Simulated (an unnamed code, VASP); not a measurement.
# Cross-check of AlP between VASP and the unnamed code

One calculation is typed for both programs; each brings its own data sets and cutoff. How far apart do they land?

Program: the unnamed code. Level of theory: plane waves, with VASP 6.6.1 beside it; zone-centre phonons at PBEsol with D3(BJ). Results are calculated unless marked as measured.

### Step 1. Starting point

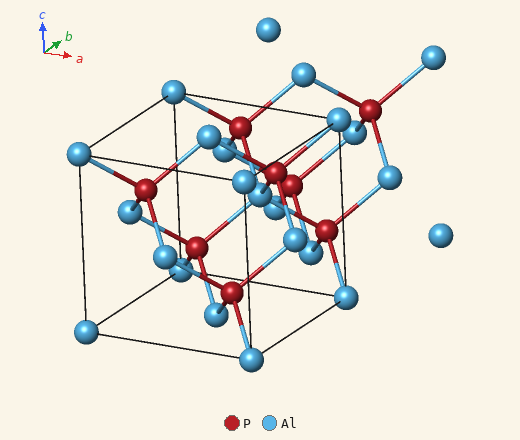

The starting structure, seen slightly off an axis (phosphorus red, aluminium blue). 1×2×1 cells are drawn. This picture shows the conventional cell, with its axes. Bonds to atoms that aren't drawn are left out. Some periodic images of atoms are drawn too.

As a file:

```xyz
2
Lattice="0.0000 2.7140 2.7140 2.7140 0.0000 2.7140 2.7140 2.7140 0.0000" Properties=species:S:1:pos:R:3 pbc="T T T"
P     1.3570    1.3570    1.3570
Al    0.0000    0.0000    0.0000
```

### Step 2. VASP: zone-centre phonons, PBEsol with D3(BJ)

Second derivatives magnify differences that forces hide, and they need a tight electronic threshold.

Lines of VASP's logs that name or quote its potential files are left out.

Input file INCAR:

```
SYSTEM = AlP
PREC = Accurate
ENCUT = 450
EDIFF = 1E-08
NELM = 100
ISMEAR = 0
SIGMA = 0.03
LREAL = .FALSE.
ALGO = Normal
GGA = PS
IVDW = 12
NBANDS = 10
LORBIT = 11
LWAVE = .FALSE.
LCHARG = .FALSE.
KPAR = 8
IBRION = 6
NFREE = 2
POTIM = 0.015
NSW = 1
ISIF = 2
```

Input file POSCAR:

```
AlP
1.0
    0.0000000000      2.7140433839      2.7140433839
    2.7140433839      0.0000000000      2.7140433839
    2.7140433839      2.7140433839      0.0000000000
P Al
1 1
Direct
    0.2500000000      0.2500000000      0.2500000000
    0.0000000000      0.0000000000      0.0000000000
```

Input file KPOINTS:

```
Automatic mesh
0
Gamma
10 10 10
0 0 0
```

PAW data sets: P and Al (PBE family, release 64).

Launch:

```console
mpirun -np 8 vasp_std
```

Numbers of over 12 decimals in the logs are rounded to 6 here.

Log:

```text
[banner, memory and clock lines left out]
running    8 mpi-ranks, on    1 nodes
 distrk:  each k-point on    1 cores,    8 groups
 distr:  one band on    1 cores,    1 groups

 POSCAR found type information on POSCAR P Al
 POSCAR found :  2 types and       2 ions
|                                                                             |
|           W    W    AA    RRRRR   N    N  II  N    N   GGGG   !!!           |
|           W    W   A  A   R    R  NN   N  II  NN   N  G    G  !!!           |
|           W    W  A    A  R    R  N N  N  II  N N  N  G       !!!           |
|           W WW W  AAAAAA  RRRRR   N  N N  II  N  N N  G  GGG   !            |
|           WW  WW  A    A  R   R   N   NN  II  N   NN  G    G                |
|           W    W  A    A  R    R  N    N  II  N    N   GGGG   !!!           |
|                                                                             |
|     For optimal performance we recommend to set                             |
|       NCORE = 2 up to number-of-cores-per-socket                            |
|     NCORE specifies how many cores store one orbital (NPAR=cpu/NCORE).      |
|     This setting can greatly improve the performance of VASP for DFT.       |
|     The default, NCORE=1 might be grossly inefficient on modern             |
|     multi-core architectures or massively parallel machines. Do your        |
|     Unfortunately you need to use the default for GW and RPA                |
|     calculations (for HF NCORE is supported but not extensively tested      |
|     yet).                                                                   |
|                                                                             |

|                                                                             |
|               ----> ADVICE to this user running VASP <----                  |
|                                                                             |
|     You enforced a specific xc type in the INCAR file but a different       |
|     [... a line on the potential file left out ...]
|     I HOPE YOU KNOW WHAT YOU ARE DOING!                                     |
|                                                                             |

 LDA part: xc-table for (Slater+PW92), standard interpolation
 POSCAR, INCAR and KPOINTS ok, starting setup
 FFT: planning ... GRIDC
 FFT: planning ... GRID_SOFT
 FFT: planning ... GRID
 WAVECAR not read
 entering main loop
       N       E                     dE             d eps       ncg     rms          rms(c)
DAV:   1     0.976147249864E+01    0.97615E+01   -0.29297E+03   964   0.539E+02
DAV:   2    -0.105429977259E+02   -0.20304E+02   -0.19418E+02  1284   0.865E+01
DAV:   3    -0.113571088164E+02   -0.81411E+00   -0.81266E+00  1160   0.175E+01
DAV:   4    -0.113643073207E+02   -0.71985E-02   -0.71979E-02  1168   0.198E+00
DAV:   5    -0.113644171083E+02   -0.10979E-03   -0.10979E-03  1162   0.222E-01    0.446E+00
DAV:   6    -0.110483200419E+02    0.31610E+00   -0.60024E-01  1046   0.308E+00    0.277E+00
DAV:   7    -0.109920692965E+02    0.56251E-01   -0.21930E-01  1168   0.200E+00    0.131E+00
DAV:   8    -0.109895655202E+02    0.25038E-02   -0.14429E-02  1044   0.615E-01    0.166E-01
DAV:   9    -0.109894724175E+02    0.93103E-04   -0.78988E-04  1044   0.159E-01    0.617E-02
DAV:  10    -0.109895203950E+02   -0.47977E-04   -0.71269E-05  1060   0.487E-02    0.107E-02
DAV:  11    -0.109895232605E+02   -0.28655E-05   -0.70083E-06  1172   0.149E-02    0.108E-02
DAV:  12    -0.109895235408E+02   -0.28035E-06   -0.11731E-06  1078   0.535E-03    0.295E-03
DAV:  13    -0.109895235282E+02    0.12582E-07   -0.38492E-08  1070   0.123E-03    0.203E-03
DAV:  14    -0.109895234940E+02    0.34221E-07   -0.92014E-09   616   0.469E-04    0.575E-04
DAV:  15    -0.109895234801E+02    0.13926E-07   -0.29124E-09   502   0.272E-04    0.122E-04
DAV:  16    -0.109895234805E+02   -0.42701E-09   -0.14899E-10   488   0.890E-05
   1 F= -.11535811E+02 E0= -.11535811E+02  d E =-.298351E-15
[...]
2 F= -.11534622E+02 E0= -.11534622E+02  d E =-.184695E-11
[...]
3 F= -.11534622E+02 E0= -.11534622E+02  d E =-.184988E-11
[...]
4 F= -.11534622E+02 E0= -.11534622E+02  d E =-.184916E-11
 Finite differences progress:
  Degree of freedom:   2/  2
  Displacement:        1/  2
  Total:               3/  4
 bond charge predicted
       N       E                     dE             d eps       ncg     rms          rms(c)
DAV:   1    -0.109881378708E+02    0.19702E-03   -0.59659E-02  3444   0.155E+00    0.134E-01
DAV:   2    -0.109883381167E+02   -0.20025E-03   -0.21669E-03  4100   0.304E-01    0.595E-02
DAV:   3    -0.109883305681E+02    0.75486E-05   -0.82660E-05  3884   0.600E-02    0.268E-02
DAV:   4    -0.109883347221E+02   -0.41540E-05   -0.17944E-05  3964   0.270E-02    0.812E-03
DAV:   5    -0.109883349208E+02   -0.19875E-06   -0.15830E-06  3994   0.800E-03    0.379E-03
DAV:   6    -0.109883348989E+02    0.21909E-07   -0.25376E-07  3996   0.299E-03    0.105E-03
DAV:   7    -0.109883349009E+02   -0.19992E-08   -0.25440E-08  3088   0.968E-04
   5 F= -.11534622E+02 E0= -.11534622E+02  d E =-.184502E-11
 Finite differences progress:
  Degree of freedom:   2/  2
  Displacement:        2/  2
  Total:               4/  4
```

From OUTCAR (step 2):

```text
ion  position               nearest neighbor table
   1  0.250  0.250  0.250-   2 2.35   2 2.35   2 2.35   2 2.35
   2  0.000  0.000  0.000-   1 2.35   1 2.35   1 2.35   1 2.35

  LATTYP: Found a face centered cubic cell.
 ALAT       =     5.4280867678

 Subroutine GETGRP returns: Found 24 space group operations
 (whereof 24 operations were pure point group operations)

The static configuration has the point symmetry T_d .

 Found     47 irreducible k-points:

   k-points           NKPTS =     47   k-points in BZ     NKDIM =     47   number of bands    NBANDS=     10

   dimension x,y,z NGX =    28 NGY =   28 NGZ =   28
   dimension x,y,z NGXF=    56 NGYF=   56 NGZF=   56

   ENCUT  =  450.0 eV  33.07 Ry    5.75 a.u.   6.64  6.64  6.64*2*pi/ulx,y,z

   NELECT =       8.0000    total number of electrons

 k-points in reciprocal lattice and weights: Automatic mesh
   0.00000000  0.00000000  0.00000000       0.001
   0.10000000  0.00000000  0.00000000       0.008
   0.20000000  0.00000000  0.00000000       0.008
   0.30000000  0.00000000  0.00000000       0.008
   0.40000000  0.00000000  0.00000000       0.008
   0.50000000  0.00000000  0.00000000       0.004
   0.10000000  0.10000000  0.00000000       0.006
   0.20000000  0.10000000  0.00000000       0.024
   0.30000000  0.10000000  0.00000000       0.024
[...]
-0.30000000  0.40000000  0.20000000       0.024
  -0.30000000  0.50000000  0.20000000       0.012

 Edisp (eV)   -0.54629

 average (electrostatic) potential at core
       1 -82.3434       2 -74.5717

 E-fermi :   4.8584

 k-point     1 :       0.0000    0.0000    0.0000
  band No.  band energies     occupation
      1      -6.9329      2.00000
      2       4.6555      2.00000
      3       4.6975      2.00000
      4       4.7383      2.00000
      5       8.0490      0.00000
      6       9.2200      0.00000
      7       9.2339      0.00000
      8       9.2492      0.00000
      9      13.5203      0.00000
    ...

 k-point     2 :       0.1000    0.0000    0.0000
  band No.  band energies     occupation
      1      -6.8192      2.00000
      2       3.8454      2.00000
      3       4.5553      2.00000
      4       4.6108      2.00000
      5       8.4254      0.00000
      6       9.4195      0.00000
      7       9.4465      0.00000
      8       9.5240      0.00000
      9      13.1399      0.00000
    ...

 k-point     3 :       0.2000    0.0000    0.0000
  band No.  band energies     occupation
      1      -6.4903      2.00000
      2       2.2689      2.00000
      3       4.3284      2.00000
      4       4.3828      2.00000
      5       8.2024      0.00000
      6       9.7408      0.00000
      7       9.7848      0.00000
      8      10.9028      0.00000
      9      12.8185      0.00000
    ...

 Edisp (eV)   -0.54629

  Total       0.00060     0.00400     0.00400     0.00000    -0.14127     0.00000
  in kB       0.02414     0.16030     0.16030     0.00000    -5.66100     0.00000
  external pressure =        0.11 kB  Pullay stress =        0.00 kB

  energy-cutoff  :      450.00
  volume of cell :       39.98
      direct lattice vectors                 reciprocal lattice vectors
     0.000000000  2.714043384  2.714043384    -0.184226974  0.184226974  0.184226974
     2.714043384  0.000000000  2.714043384     0.184226974 -0.184226974  0.184226974
     2.714043384  2.714043384  0.000000000     0.184226974  0.184226974 -0.184226974

 POSITION                                       TOTAL-FORCE (eV/Angst)
 -----------------------------------------------------------------------------------
      1.35702      1.35702      1.35702        -0.158523     -0.000000     -0.000000
     -0.01500      0.00000      0.00000         0.158523      0.000000      0.000000
 -----------------------------------------------------------------------------------
    total drift:                                0.000012     -0.000000     -0.000000

  FREE ENERGIE OF THE ION-ELECTRON SYSTEM (eV)
  ---------------------------------------------------
  free  energy   TOTEN  =       -11.5346219009 eV

  energy  without entropy=      -11.5346219009  energy(sigma->0) =      -11.53462190

 Eigenvectors and eigenvalues of the dynamical matrix
 ----------------------------------------------------

   1 f  =   13.383406 THz    84.090419 2PiTHz  446.422365 cm-1    55.349294 meV
             X         Y         Z           dx          dy          dz
      1.357022  1.357022  1.357022     0.682301   -0.000000   -0.000000
      0.000000  0.000000  0.000000    -0.731072    0.000000    0.000000

   2 f  =   13.383406 THz    84.090419 2PiTHz  446.422365 cm-1    55.349294 meV
             X         Y         Z           dx          dy          dz
      1.357022  1.357022  1.357022     0.000000    0.682301   -0.000000
      0.000000  0.000000  0.000000     0.000000   -0.731072    0.000000

   3 f  =   13.383406 THz    84.090419 2PiTHz  446.422365 cm-1    55.349294 meV
             X         Y         Z           dx          dy          dz
      1.357022  1.357022  1.357022    -0.000000   -0.000000   -0.682301
      0.000000  0.000000  0.000000     0.000000    0.000000    0.731072

   4 f/i=    0.000220 THz     0.001383 2PiTHz    0.007343 cm-1     0.000910 meV
             X         Y         Z           dx          dy          dz
      1.357022  1.357022  1.357022    -0.000000   -0.731072    0.000000
      0.000000  0.000000  0.000000    -0.000000   -0.682301    0.000000

   5 f/i=    0.000220 THz     0.001383 2PiTHz    0.007343 cm-1     0.000910 meV
             X         Y         Z           dx          dy          dz
      1.357022  1.357022  1.357022    -0.000000   -0.000000   -0.731072
      0.000000  0.000000  0.000000     0.000000    0.000000   -0.682301

   6 f/i=    0.000220 THz     0.001383 2PiTHz    0.007343 cm-1     0.000910 meV
             X         Y         Z           dx          dy          dz
      1.357022  1.357022  1.357022    -0.731072    0.000000   -0.000000
      0.000000  0.000000  0.000000    -0.682301    0.000000    0.000000

 ELASTIC MODULI CONTR FROM IONIC RELAXATION (kBar)
 Direction    XX          YY          ZZ          XY          YZ          ZX
 --------------------------------------------------------------------------------
 XX          -0.0000     -0.0000      0.0000      0.0000     -0.0000      0.0000
 YY          -0.0000     -0.0000     -0.0000      0.0000      0.0000      0.0000
 ZZ           0.0000     -0.0000     -0.0000     -0.0000      0.0000      0.0000
 XY           0.0000      0.0000     -0.0000   -336.1102     -0.0000      0.0000
 YZ          -0.0000      0.0000      0.0000     -0.0000   -336.1102      0.0000
 ZX           0.0000      0.0000      0.0000      0.0000      0.0000   -336.1102
 --------------------------------------------------------------------------------

 total charge
# of ion       s       p       d       tot
------------------------------------------
    1        1.008   1.596   0.000   2.604
    2        0.396   0.393   0.000   0.789
--------------------------------------------------
tot          1.404   1.989   0.000   3.393

[... 3 further parts left out ...]
```

CONTCAR:

```
AlP
   1.00000000000000
     0.0000000000000000    2.7140433839000000    2.7140433839000000
     2.7140433839000000    0.0000000000000000    2.7140433839000000
     2.7140433839000000    2.7140433839000000    0.0000000000000000
  P               Al
     1     1
Direct
     0.2500000000000000    0.2500000000000000    0.2500000000000000
     0.0027634046104387   -0.0027634046104387   -0.0027634046104387
```

[end of part 1 of 2]

[Lines on the potential files, build, host, timing and source positions are cut from VASP's logs without a mark.]

[Logs are printed without paths, hosts, clocks, repeated set-up lines and the standing remarks that a program may print on its own settings, such as how far it seeks lower states.]

[Hosts, paths, dates, database ids (printed as entryN), source tags and the programs' standing remarks are cut or masked in the printed files.]
